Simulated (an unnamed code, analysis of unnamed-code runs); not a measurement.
**Does F_O go to the (100) surface of TiO2?**

Question: does neutral F_O prefer the (100) surface of TiO2 or the inside, and by how much? The same defect is put at one site in each of several layers from the top towards the middle of one slab. Model: a cell of 96 host atoms with 1 O taken out and 1 F put in.

Program: the unnamed code. Level of theory: plane-wave PAW DFT, PBE; a slab with vacuum, neutral defects. Results are calculated unless marked as measured.

### Step 1. Set-up

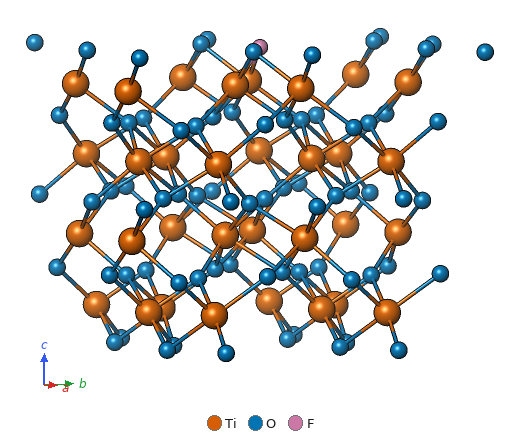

The cell as given, from the side, with the c axis up (titanium orange, oxygen blue, fluorine pink). Bonds to atoms that aren't drawn are left out. Some periodic images of atoms are drawn too.

The cell holds 96 atoms: 32 Ti, 63 O and 1 F. Its edges and angles: a = 9.818 Å, b = 11.039 Å, c = 22.000 Å, α = 90.0°, β = 90.0°, γ = 90.0°. It derives from TiO2 (space group Pbcn), repeated 2×2×1. Vacuum lies along c. Nearest the centre at fractional (0.535, 0.547, 0.704): F90 at 0.00 Å, Ti30 at 1.77 Å, Ti56 at 1.89 Å, O23 at 2.57 Å, O70 at 2.66 Å, O22 at 2.67 Å, O91 at 2.73 Å, O41 at 2.86 Å.

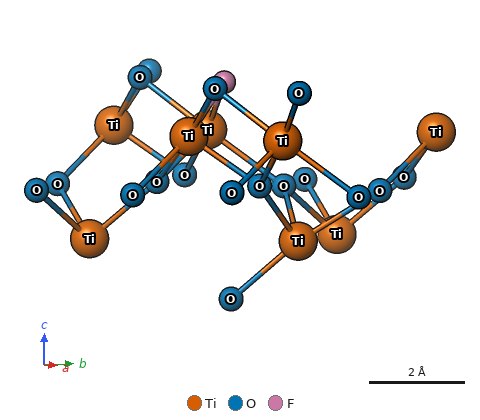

The atoms within 5 Å of the centre.

The cell's shortest repeat is 9.8 Å.

### Step 2. The clean slab

The slab is cut stoichiometric, symmetric and without a dipole, at the in-plane lattice of the database's bulk structure, and all its atoms relax. Miller indices refer to pymatgen's conventional standard cell, whose axes can be ordered otherwise than in the space-group symbol.

Input file slab/input.yaml:

```yaml
crystal:
  lattice:
    - [4.909197, 0.0, 0.0]
    - [0.0, 5.519619, 0.0]
    - [0.0, 0.0, 22.0]
  atoms:
    - { symbol: Ti, position: [0.25, 0.3270091, 0.3450449] }
    - { symbol: Ti, position: [0.75, 0.1729909, 0.4483483] }
    - { symbol: Ti, position: [0.75, 0.6729909, 0.3450449] }
    - { symbol: Ti, position: [0.25, 0.8270091, 0.4483483] }
    - { symbol: Ti, position: [0.25, 0.3270091, 0.5516517] }
    - { symbol: Ti, position: [0.75, 0.1729909, 0.6549551] }
    - { symbol: Ti, position: [0.75, 0.6729909, 0.5516517] }
    - { symbol: Ti, position: [0.25, 0.8270091, 0.6549551] }
    - { symbol: O, position: [0.9186491, 0.3817246, 0.3922648] }
    - { symbol: O, position: [0.0813509, 0.1182754, 0.4955682] }
    - { symbol: O, position: [0.4186491, 0.1182754, 0.4011284] }
    - { symbol: O, position: [0.5813509, 0.3817246, 0.297825] }
    - { symbol: O, position: [0.4186491, 0.6182754, 0.3922648] }
    - { symbol: O, position: [0.5813509, 0.8817246, 0.4955682] }
    - { symbol: O, position: [0.9186491, 0.8817246, 0.4011284] }
    - { symbol: O, position: [0.0813509, 0.6182754, 0.297825] }
    - { symbol: O, position: [0.9186491, 0.3817246, 0.5988716] }
    - { symbol: O, position: [0.0813509, 0.1182754, 0.702175] }
    - { symbol: O, position: [0.4186491, 0.1182754, 0.6077352] }
    - { symbol: O, position: [0.5813509, 0.3817246, 0.5044318] }
    - { symbol: O, position: [0.4186491, 0.6182754, 0.5988716] }
    - { symbol: O, position: [0.5813509, 0.8817246, 0.702175] }
    - { symbol: O, position: [0.9186491, 0.8817246, 0.6077352] }
    - { symbol: O, position: [0.0813509, 0.6182754, 0.5044318] }
basis:
  ecutwfc: 420
  xc_grid: 2
hamiltonian:
  xc: pbe
  pseudopotentials: { kind: paw, paw: { folder: soft_1 } }
kpoints:
  mp_grid: { grid: [2, 2, 1] }
scf:
  occupations: { method: fermi_dirac, width: 0.01 }
  max_iter: 80
relax:
  f_tol: 0.01
  max_steps: 100
  random_displacement: { amplitude: 0.03, seed: 1894 }
output:
  forces: true
  eigenvalues: true
```

Run with:

```
$ dft run input.yaml --threads 32 --pin off --max-ram 84787MiB --backend cuda --events-out ev --progress --plain --runs-dir out --max-vram 78GiB
```

Numbers of over 12 decimals in the logs are rounded to 6 here.

What it wrote:

```text
[...]
Engine: dft, aarch64-unknown-linux-gnu
[...]
Pseudopotential: Ti, paw, valence charge 12, recommended cutoff 420 eV (normal), soft_1/Ti.paw
Pseudopotential: O, paw, valence charge 6, recommended cutoff 420 eV (normal), soft_1/O.paw
Functional definition: PBE
[...]
Crystal: 24 atoms, lattice volume = 596.132 Å³
Basis set: ecut = 420 eV, 11643 PW (Γ), exchange–correlation on 72×80×300 points (8 copies of the dense FFT grid, shifted against one another)
Bands: 120, of which v1, the nominal top of the filled ones, is band 96 counted from 1 (95 counted from 0)
[...]
k-points: 4
[...]
Functional: x = pbe(κ = 0.804, μ = 0.219515), c = pbe(β = 0.066725)
[...]
relax step   1: F+E_penalty+E_count = -29101.49299459 eV  Δ(F+E_penalty+E_count) = +0.000e0 eV  max|allowed force component| = 4.087e0 eV/Å  Δτ_max = 0.0000 Å  (16 SCF iters, dr2 threshold 2.50e-6 eV, [...]
[...]
SCF iter   8: F=-29104.033111 eV  HF=-29104.033129 eV  |F-HF|=1.86e-5  |Δ(HF+E_count)|=   4.77e-5  Δρ=8.19e-5  dr2=4.50e-5  ethr=5.21e-8  ⟨swp⟩=12.0  Hψ=2579  notcnv=0
SCF 2 converged in 8 iterations: F = -29104.033111 eV  dr2 = 4.50e-5
[...]
SCF 6 converged in 11 iterations: F = -29105.542339 eV  dr2 = 4.69e-8
[...]
SCF 9 converged in 7 iterations: F = -29105.564302 eV  dr2 = 7.01e-8
relax step   9: F+E_penalty+E_count = -29105.56430182 eV  Δ(F+E_penalty+E_count) = -4.692e-4 eV  max|allowed force component| = 9.496e-3 eV/Å  Δτ_max = 0.0071 Å  (7 SCF iters, accepted)
SCF converged after 7 iterations
[...]
--- Relaxed structure (9 steps of the walk, 7 accepted, 0 SCFs on fresh bases) ---
[...]
```

Run time: 4.6 s. Hardware: 1 × NVIDIA GB200 with 32 threads of Arm Neoverse V2, shared host; peak memory 1.2 GiB; 20 s of CPU time.

Relaxation path:

```tsv
step	energy less that of the first step (eV)	largest force component (eV/Å)
1	0.0000	4.0866
2	-2.5401	2.4247
3	-3.8648	0.7699
4	-3.9476	1.0204
5	-3.9120	0.4407
6	-4.0493	0.3682
7	-4.0302	0.2173
8	-4.0708	0.0323
9	-4.0713	0.0095
```

Relaxation steps 5, 7 were tried and not accepted.

The atoms that moved most (Å, from the sites as typed, ahead of the random displacement, the mean shift of all atoms taken out):

```tsv
atom	dx	dy	dz	length
Ti6	0.177	-0.327	0.005	0.372
Ti8	0.177	0.327	0.004	0.372
Ti3	0.175	-0.328	-0.005	0.371
Ti1	0.175	0.327	-0.004	0.370
Ti4	-0.114	0.105	-0.004	0.155
Ti5	-0.113	0.104	0.004	0.154
Ti2	-0.113	-0.103	-0.002	0.153
Ti7	-0.112	-0.103	0.002	0.152
```

The relaxed structure:

```xyz
24
Lattice="4.9092 0.0000 0.0000 0.0000 5.5196 0.0000 0.0000 0.0000 22.0000" Properties=species:S:1:pos:R:3
Ti    1.3974    2.1335    7.5808
Ti    3.5642    0.8536    9.8558
Ti    3.8521    3.3889    7.5799
Ti    1.1087    4.6714    9.8532
Ti    1.1100    1.9113   12.1347
Ti    3.8541    0.6293   14.4082
Ti    3.5655    3.6140   12.1325
Ti    1.3997    4.8935   14.4070
O     4.5061    2.0346    8.6223
O     0.3808    0.6622   10.8994
O     2.0461    0.6561    8.7619
O     2.8012    2.2402    6.5037
O     2.0514    3.4900    8.6206
O     2.8357    4.8608   10.8988
O     4.5009    4.8677    8.7595
O     0.3462    3.2798    6.5022
O     4.5021    2.1082   13.2285
O     0.3489    0.5207   15.4851
O     2.0533    0.7302   13.3671
O     2.8357    2.1007   11.0895
O     2.0473    3.4158   13.2266
O     2.8035    5.0003   15.4843
O     4.5078    4.7946   13.3654
O     0.3808    3.4224   11.0887
```

With the common shift taken out, atoms move by up to 0.37 Å from the bulk-cut sites, and by up to 0.06 Å along the normal.

On a dense mesh the slab's energy differs by 1 meV an atom, so the sampling is kept; the layers are compared at one sampling, where most of this error should cancel, which was not tested.

### Step 3. Does the supercell reconstruct?

The clean supercell is relaxed from displaced atoms, since a reconstruction that only the larger cell allows would otherwise be counted to the defect.

Input file pristine.relax/input.yaml:

```yaml
crystal:
  lattice:
    - [9.818394, 0.0, 0.0]
    - [0.0, 11.039238, 0.0]
    - [0.0, 0.0, 22.0]
  atoms:
    - { symbol: Ti, position: [0.14232562, 0.19326171, 0.34458039] }
    - { symbol: Ti, position: [0.36301272, 0.07731974, 0.44799236] }
    - { symbol: Ti, position: [0.39233452, 0.30698391, 0.3445402] }
    - { symbol: Ti, position: [0.11292008, 0.42316449, 0.44787145] }
[... 86 atom lines left out ...]
    - { symbol: O, position: [0.7091326, 0.56614375, 0.60759674] }
    - { symbol: O, position: [0.78881755, 0.69029801, 0.50406783] }
    - { symbol: O, position: [0.70851839, 0.809424, 0.60120997] }
    - { symbol: O, position: [0.78553932, 0.95295486, 0.70383335] }
    - { symbol: O, position: [0.95912014, 0.93432118, 0.60751978] }
    - { symbol: O, position: [0.53878359, 0.81001891, 0.5040329] }
basis:
  ecutwfc: 420
  xc_grid: 2
hamiltonian:
  xc: pbe
  pseudopotentials: { kind: paw, paw: { folder: soft_1 } }
kpoints:
  mp_grid: { grid: [1, 1, 1] }
scf:
  occupations: { method: fermi_dirac, width: 0.01 }
  max_iter: 80
output:
  forces: true
relax:
  f_tol: 0.015
  max_steps: 80
  random_displacement: { amplitude: 0.05, seed: 1903 }
```

What it wrote:

```text
[...]
Crystal: 96 atoms, lattice volume = 2384.527 Å³
Basis set: ecut = 420 eV, 46709 PW (Γ), exchange–correlation on 144×150×300 points (8 copies of the dense FFT grid, shifted against one another)
Bands: 480, of which v1, the nominal top of the filled ones, is band 384 counted from 1 (383 counted from 0)
[...]
k-points: 1
[...]
relax step   1: F+E_penalty+E_count = -116420.34133560 eV  Δ(F+E_penalty+E_count) = +0.000e0 eV  max|allowed force component| = 2.586e0 eV/Å  Δτ_max = 0.0000 Å  (14 SCF iters, dr2 threshold 5.63e-6 eV [...]
[...]
SCF iter   7: F=-116421.812825 eV  HF=-116421.812828 eV  |F-HF|=3.37e-6  |Δ(HF+E_count)|=   2.03e-5  Δρ=5.20e-5  dr2=5.92e-5  ethr=1.30e-8  ⟨swp⟩=3.0  Hψ=1712  notcnv=0
SCF 2 converged in 7 iterations: F = -116421.812825 eV  dr2 = 5.92e-5
[...]
SCF 5 converged in 9 iterations: F = -116422.257235 eV  dr2 = 2.96e-8
[...]
relax step   5: F+E_penalty+E_count = -116422.25723507 eV  Δ(F+E_penalty+E_count) = -2.648e-3 eV  max|allowed force component| = 1.378e-2 eV/Å  Δτ_max = 0.0165 Å  (9 SCF iters, accepted)
[...]
SCF converged after 9 iterations
[...]
```

Run time: 5.4 s. Hardware: 1 × NVIDIA GB200 with 32 threads; peak memory 1.5 GiB.

Atoms end at most 0.00 Å from the small cell's positions, so the small cell's structure is at least a local minimum.

### Step 4. The defect, layer by layer

Each layer's defect is relaxed from random displacements. Layer 1 is shown in full.

Input file layer1_M1.relax/input.yaml:

```yaml
crystal:
  lattice:
    - [9.818394, 0.0, 0.0]
    - [0.0, 11.039238, 0.0]
    - [0.0, 0.0, 22.0]
  atoms:
    - { symbol: Ti, position: [0.14235884, 0.19337011, 0.34447738] }
    - { symbol: Ti, position: [0.36301592, 0.07725732, 0.44783932] }
[... 3 atom lines left out ...]
    - { symbol: Ti, position: [0.39246305, 0.05708277, 0.65488699] }
    - { symbol: Ti, position: [0.36307066, 0.32715548, 0.55149151] }
    - { symbol: Ti, position: [0.14237336, 0.44325836, 0.65491109] }
[... 5 atom lines left out ...]
    - { symbol: O, position: [0.28896585, 0.44029662, 0.49537317] }
[... 2 atom lines left out ...]
    - { symbol: O, position: [0.45848048, 0.19091057, 0.60122213] }
[... 3 atom lines left out ...]
    - { symbol: O, position: [0.20838726, 0.30933742, 0.60122959] }
    - { symbol: O, position: [0.28529171, 0.45288901, 0.70390992] }
    - { symbol: O, position: [0.45902112, 0.43409954, 0.60765586] }
[... 2 atom lines left out ...]
    - { symbol: Ti, position: [0.36316888, 0.57724191, 0.44802139] }
[... 2 atom lines left out ...]
    - { symbol: Ti, position: [0.11300311, 0.67302557, 0.55154582] }
    - { symbol: Ti, position: [0.39241594, 0.55686963, 0.65499571] }
    - { symbol: Ti, position: [0.36284884, 0.82739543, 0.55153685] }
    - { symbol: Ti, position: [0.1424963, 0.94335609, 0.65493047] }
[... 8 atom lines left out ...]
    - { symbol: O, position: [0.45837206, 0.69087012, 0.60137924] }
    - { symbol: O, position: [0.03533654, 0.54724371, 0.70389579] }
    - { symbol: O, position: [0.20896274, 0.56611142, 0.60765561] }
    - { symbol: O, position: [0.28886935, 0.69029138, 0.50415562] }
    - { symbol: O, position: [0.20838835, 0.80933279, 0.60130596] }
    - { symbol: O, position: [0.28539833, 0.95325866, 0.70391833] }
    - { symbol: O, position: [0.45898438, 0.9340776, 0.60765534] }
[... 4 atom lines left out ...]
    - { symbol: Ti, position: [0.61307658, 0.42310916, 0.44779014] }
    - { symbol: Ti, position: [0.61311063, 0.17326752, 0.55148744] }
[... 1 atom line left out ...]
    - { symbol: Ti, position: [0.86313719, 0.32736371, 0.55145827] }
    - { symbol: Ti, position: [0.64242841, 0.44320858, 0.65488068] }
[... 5 atom lines left out ...]
    - { symbol: O, position: [0.78890341, 0.44022259, 0.49528207] }
[... 2 atom lines left out ...]
    - { symbol: O, position: [0.95841975, 0.19097846, 0.60125694] }
    - { symbol: O, position: [0.53542854, 0.04727084, 0.70385306] }
    - { symbol: O, position: [0.70907847, 0.06611253, 0.60757071] }
[... 1 atom line left out ...]
    - { symbol: O, position: [0.70845554, 0.30935029, 0.60120738] }
    - { symbol: O, position: [0.78531901, 0.45300931, 0.70390553] }
    - { symbol: O, position: [0.95899993, 0.43417115, 0.60761147] }
    - { symbol: O, position: [0.53894621, 0.31002967, 0.50405911] }
[... 4 atom lines left out ...]
    - { symbol: Ti, position: [0.61278301, 0.67312059, 0.55165022] }
    - { symbol: Ti, position: [0.89236003, 0.55695729, 0.65495887] }
    - { symbol: Ti, position: [0.86294768, 0.82714283, 0.55151671] }
    - { symbol: Ti, position: [0.64242133, 0.9433401, 0.6548834] }
[... 1 atom line left out ...]
    - { symbol: O, position: [0.5388752, 0.55998287, 0.49539621] }
[... 6 atom lines left out ...]
    - { symbol: O, position: [0.95839326, 0.6908506, 0.60124457] }
    - { symbol: F, position: [0.53538204, 0.54706496, 0.70393718] }
    - { symbol: O, position: [0.7090509, 0.5660458, 0.60759659] }
    - { symbol: O, position: [0.78881999, 0.69020869, 0.50409954] }
    - { symbol: O, position: [0.70837527, 0.80926999, 0.60126946] }
    - { symbol: O, position: [0.78545035, 0.95297633, 0.7038138] }
    - { symbol: O, position: [0.95908186, 0.93403558, 0.60758544] }
    - { symbol: O, position: [0.53883748, 0.81001915, 0.50415544] }
basis:
  ecutwfc: 420
  xc_grid: 2
hamiltonian:
  xc: pbe
  pseudopotentials: { kind: paw, paw: { folder: soft_1 } }
kpoints:
  mp_grid: { grid: [1, 1, 1] }
magnetization:
  spin_polarized: true
  initial_magnetization: 1
  spin_locking: { lock_magnetization: hard }
scf:
  occupations: { method: fermi_dirac, width: 0.01 }
  max_iter: 80
output:
  forces: true
relax:
  f_tol: 0.03
  max_steps: 90
  random_displacement: { amplitude: 0.05, seed: 1895 }
```

What it wrote:

```text
[...]
Crystal: 96 atoms, lattice volume = 2384.527 Å³
Basis set: ecut = 420 eV, 46709 PW (Γ), exchange–correlation on 144×150×300 points (8 copies of the dense FFT grid, shifted against one another)
Bands: 481, of which v1, the nominal top of the filled ones, is band 385 counted from 1 (384 counted from 0)
[...]
k-points: 1
[...]
SCF 1 converged in 17 iterations: F = -116661.366617 eV  dr2 = 4.65e-7
[...]
relax step   1: F+E_penalty+E_count = -116661.36661733 eV  Δ(F+E_penalty+E_count) = +0.000e0 eV  max|allowed force component| = 3.269e0 eV/Å  Δτ_max = 0.0000 Å  (17 SCF iters, dr2 threshold 2.25e-5 eV [...]
[...]
SCF 2 converged in 9 iterations: F = -116662.917785 eV  dr2 = 1.91e-5
[...]
SCF 7 converged in 7 iterations: F = -116663.597907 eV  dr2 = 3.44e-6
[...]
SCF 9 converged in 10 iterations: F = -116663.600297 eV  dr2 = 4.29e-9
[...]
SCF converged after 10 iterations
[...]
```

The job ended after 12 s (1 × NVIDIA GB200 with 32 threads; peak memory 1.8 GiB).

The steps of the relaxation:

```tsv
step	energy less that of the first step (eV)	largest force component (eV/Å)
1	0.0000	3.2687
2	-1.5512	1.8019
3	-1.8515	0.9275
4	-2.1464	0.4717
5	-2.2124	0.3669
6	-2.2264	0.1973
7	-2.2313	0.0715
8	-2.2323	0.0475
9	-2.2337	0.0143
```

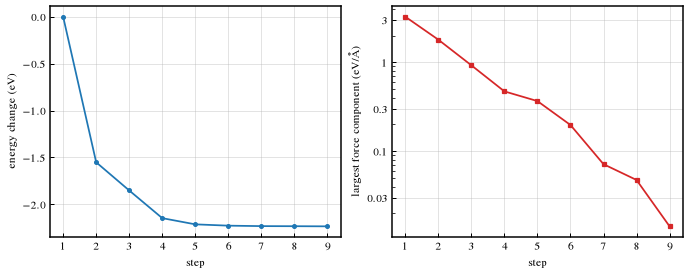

Energy and largest force along the relaxation.

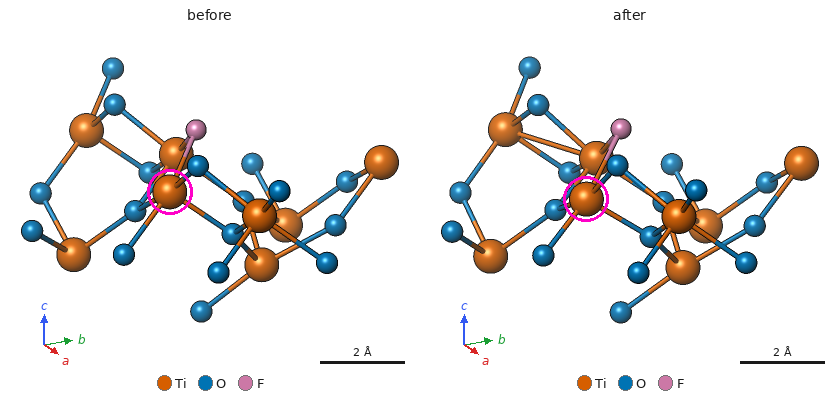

Before and after: the atoms that start within 5 Å of the centre. Ti56, which moves most, is ringed if it is among them.

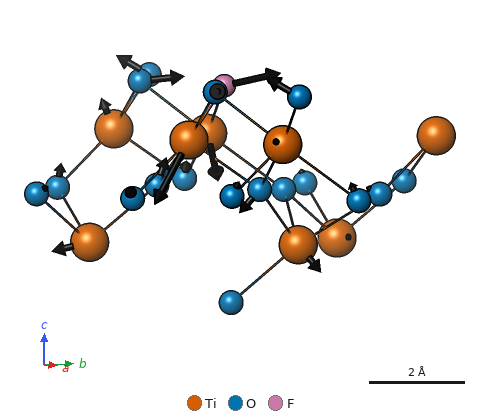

Displacements in the relaxation from the typed sites near the centre, exaggerated, the mean shift taken out; the longest in the cell stands for 0.17 Å.

The atoms that moved most (Å, from the sites as typed, ahead of the random displacement, the mean shift of all atoms taken out):

```tsv
atom	dx	dy	dz	length
Ti56	0.032	-0.090	-0.138	0.168
F90	-0.001	0.139	0.027	0.142
Ti30	-0.073	0.048	-0.104	0.135
O70	-0.105	0.043	-0.004	0.114
O22	0.032	0.089	0.010	0.095
Ti55	0.071	-0.008	-0.059	0.093
O42	-0.036	-0.059	0.039	0.079
Ti7	-0.019	-0.059	-0.015	0.064
```

Neighbours of F90 at the end:

```tsv
atom	distance (Å)
Ti30	1.907
Ti56	2.149
O70	2.609
O23	2.612
O22	2.656
O91	2.771
O41	2.807
Ti78	3.664
```

[end of part 1 of 2]

[Logs are printed without paths, hosts, clocks, repeated set-up lines and the standing remarks that a program may print on its own settings, such as how far it seeks lower states.]

[Hosts, paths, dates, database ids (printed as entryN), source tags and the programs' standing remarks are cut or masked in the printed files.]

[Maps of the electrostatic potential energy from the unnamed code leave out the sawtooth potential of an applied field or a dipole correction, so their vacuum need not be flat.]
